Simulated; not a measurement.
# Cu on the Zn site in ZnO: how the atoms around it move

Cu on the Zn site in ZnO, a crystal with space group P6₃mc: charge state +1, in a supercell of 72 atoms. The atoms were relaxed with r²SCAN.

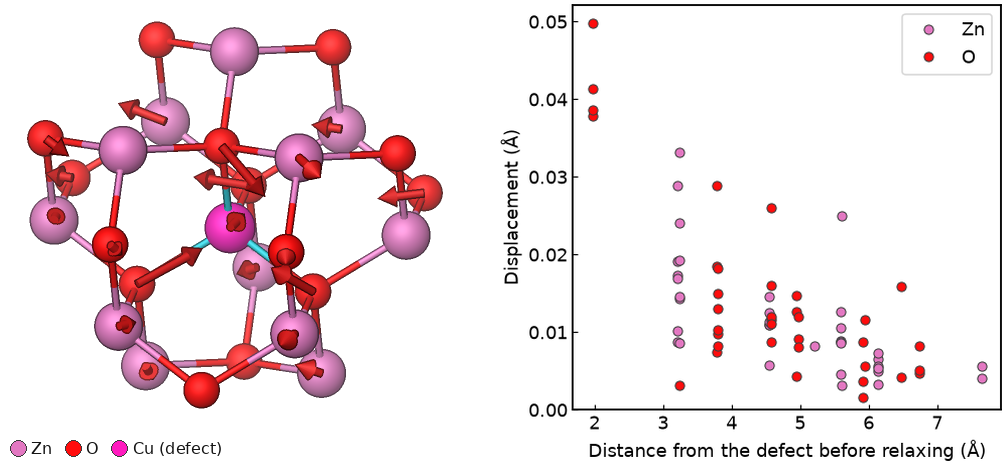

Left: the surroundings of the defect before relaxing, with arrows 30 times as long as the displacements. Right: how far each other atom moves.

The nearest neighbours of the Cu atom are four O. Their distance from it shrinks from 1.97 to 1.95 Å on average. The largest displacement of another atom is 0.05 Å; beyond 4.9 Å, half the shortest distance between a defect and its periodic image, no atom moves by more than 0.03 Å.

Run time: 4.7 min on 8 threads of Arm Neoverse V2, shared host (relaxation of atoms, r2SCAN, Zn35CuO36, 72 atoms, charge +1, k-mesh 1×1×1, cutoff 500 eV).
